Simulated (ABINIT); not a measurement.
# SiC: zero-point motion and the gap

Moissanite 3C (SiC) (space group F4̄3m, No. 216); a = 4.358 Å. The shift comes from the electron–phonon self-energy, computed by ABINIT with PBE and summed on 24 × 24 × 24 phonon wavevectors, taken at the Kohn–Sham energies.

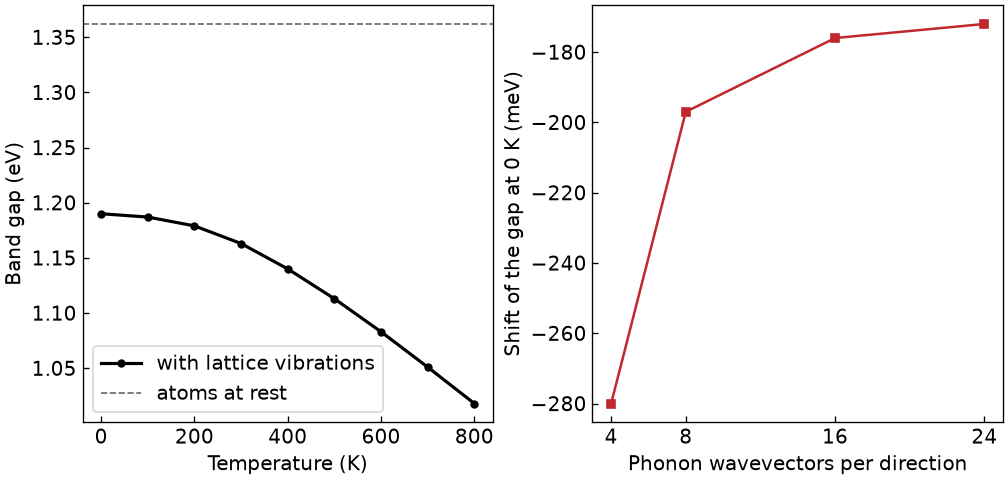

Even at 0 K the zero-point motion lowers the gap by 172 meV. At 300 K the shift is −199 meV. On the right the shift at 0 K settles as the mesh of phonon wavevectors grows, from −280 meV on the coarsest to −172 meV on the finest. Above about 500 K the curve is nearly straight, with a slope of −0.32 meV/K. Thermal expansion is left out, and the gap of the resting crystal, 1.36 eV, is that of PBE, which is too small as a rule.

Measured cost of this study's runs, whether or not they are used above (ABINIT, PBE, SiC, 2 atoms, cutoff 41 Ha, q-mesh 4×4×4), all on 5 MPI ranks of Intel Xeon at 2.80GHz (Skylake/Cascade Lake), shared host:

| run | k-mesh | dense mesh | wall time |
| --- | --- | --- | --- |
| phonons and first-order potentials by linear response | 8×8×8 | – | 25 min |
| electron-phonon self-energy | 24×24×24 | 24×24×24 | 1.9 min |

Each time is that of one step. Some steps read the files of earlier runs, which need not all be listed here.
